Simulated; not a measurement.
**NaBr (singlet): trial inputs and their diagnosis at distance Br1–Na2 = 1.969 Å**

2 inputs are run for NaBr (singlet) as typed; the log has to tell whether the result can be used and what must change.

Program: an electronic-structure code, Gaussian basis. Level of theory: the settings change from run to run. These are calculated values, not measurements.

54 further runs of the same task are left out: 33 for a known fault of the program, 19 that didn't finish, 2 set aside as unsound or not needed. Runs told in other sessions of the task aren't counted.

### Step 1. The system

The geometry derives from a PBE0/def2-TZVP stationary point (not a proven minimum). One bond is set to the value named and the two fragments are kept rigid. No spin-orbit coupling is included. The filled d shell of Br may be among the frozen orbitals whatever the setting's name suggests.

2 atoms, charge 0, spin multiplicity 1.

Atoms are counted from 1 here; the program's logs count them from 0.

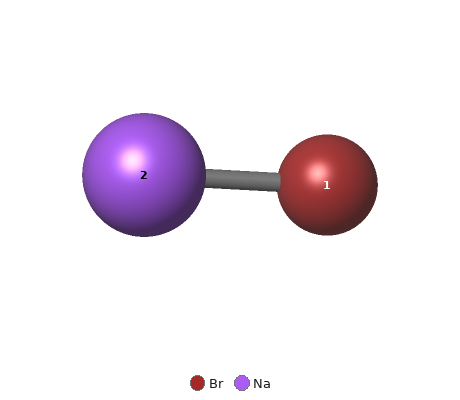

The structure; bromine red, sodium purple; atoms are numbered from 1 in the order of the file.

Geometry (Å):

```
Br    0.0000    0.0000    0.0000
Na    0.0000    0.0000    1.9690
```

### Step 2. Input 1

The input, in.yaml:

```yaml
crystal:
  periodic: [false, false, false]
  atoms:
    - {symbol: Br, position_ang: [0.000000, 0.000000, 0.000000]}
    - {symbol: Na, position_ang: [0.000000, 0.000000, 1.969000]}
basis:
  gaussian: {orbitals: STO-3G}
correlation: {active_space: {ras: {orbitals: [23, 0, 4], electrons: 66, max_holes: 2, max_particles: 2}, fixed_orbitals: true}}
```

Launch:

```sh
> dft run in.yaml --threads 1 --pin off --events-out ev --progress --plain --max-ram 2393MiB
```

Standard output:

```text
Functional definition: HF
  name "HF"
  cite "Fock, Z. Phys. 61, 126 (1930) doi:10.1007/BF01340294"
  parent pbe
  exchange = exact_x
  correlation = 0
262 factors; integrals over basis functions are off by at most 6.8e-5 eV
mean field evaluation 1: about -73593.6044 eV, gradient 1.2e1 eV
mean field evaluation 2: about -73593.6955 eV, gradient 1.2e1 eV
mean field evaluation 4: about -73594.1666 eV, gradient 3.2e-1 eV
mean field evaluation 8: about -73594.1692 eV, gradient 6.0e-6 eV
mean field -73594.16922892 eV, -2704.5358352434 hartree, gradient 6.8e-7 eV, S^2 0.000000; 0 other end points of the search recorded, 0 dependent functions left out
reference -73594.16922892 eV, -2704.5358352434 hartree; 23, 23 occupied and 4, 4 virtual orbitals, 262 factors
Error: 66 electrons in 27 orbitals form no window around the highest filled level of the reference
```

Run time: 0.12 s. Hardware: 1 thread of INTEL XEON PLATINUM 8581C at 2.10GHz, shared host.

**Diagnosis.** The run stopped with an error. The electron count of the restricted space is wrong. Cure: count the correlated electrons again.

### Step 3. Input 2

The input, in.yaml:

```yaml
crystal:
  periodic: [false, false, false]
  atoms:
    - {symbol: Br, position_ang: [0.000000, 0.000000, 0.000000]}
    - {symbol: Na, position_ang: [0.000000, 0.000000, 1.969000]}
basis:
  gaussian: {orbitals: cc-pVDZ}
correlation: {method: fic_mrcisd_q, electrons: valence, active_space: {window: {electrons: 2, orbitals: 2}, states: [{multiplicity: 1, irrep: 12, weights: [1]}]}}
scf: {lower_state_search: off}
```

Same command.

Standard output:

```text
Functional definition: HF
  name "HF"
  cite "Fock, Z. Phys. 61, 126 (1930) doi:10.1007/BF01340294"
  parent pbe
  exchange = exact_x
  correlation = 0
these checks for a lower state are left out or cut short: stability, starts, cluster_reference, orbital_swaps, neighbouring_geometries, increment
839 factors; integrals over basis functions are off by at most 1.6e-7 eV
mean field evaluation 1: about -74401.9226 eV, gradient 1.4e1 eV
mean field evaluation 2: about -74402.0192 eV, gradient 1.4e1 eV
mean field evaluation 4: about -74402.6736 eV, gradient 4.5e-1 eV
mean field evaluation 8: about -74402.6792 eV, gradient 3.0e-4 eV
mean field -74402.67917528 eV, -2734.2480277441 hartree, gradient 3.0e-6 eV, S^2 0.000000; 0 other end points of the search recorded, 0 dependent functions left out
reference -74402.67917528 eV, -2734.2480277441 hartree; 23, 23 occupied and 22, 22 virtual orbitals, 839 factors
Error: the irrep 12 is not accepted for these orbitals, which take A1, B1, B2, A2, or 1 to 4
```

Run time: 0.75 s. Hardware: 1 thread of INTEL XEON PLATINUM 8581C at 2.10GHz, shared host.

Diagnosis: The run stopped with an error. The symmetry label isn't among those of the (sub)group in which the program labels its orbitals. Fix: name an irrep that the log lists.

### Step 4. Summary

| input | level | ended | cause | time |
| --- | --- | --- | --- | --- |
| 1 | CISD/STO-3G | stopped by an error | the electron count of the restricted space is wrong | 0.12 s |
| 2 | MRCISD+Q(2,2)/cc-pVDZ | stopped by an error | the symmetry label isn't among those of the (sub)group in which the program labels its orbitals | 0.75 s |

2 stopped by an error.

Hardware for the timed runs behind this: one thread of Intel Xeon Platinum 8581C. The machines were shared with other jobs. The program was a development build.
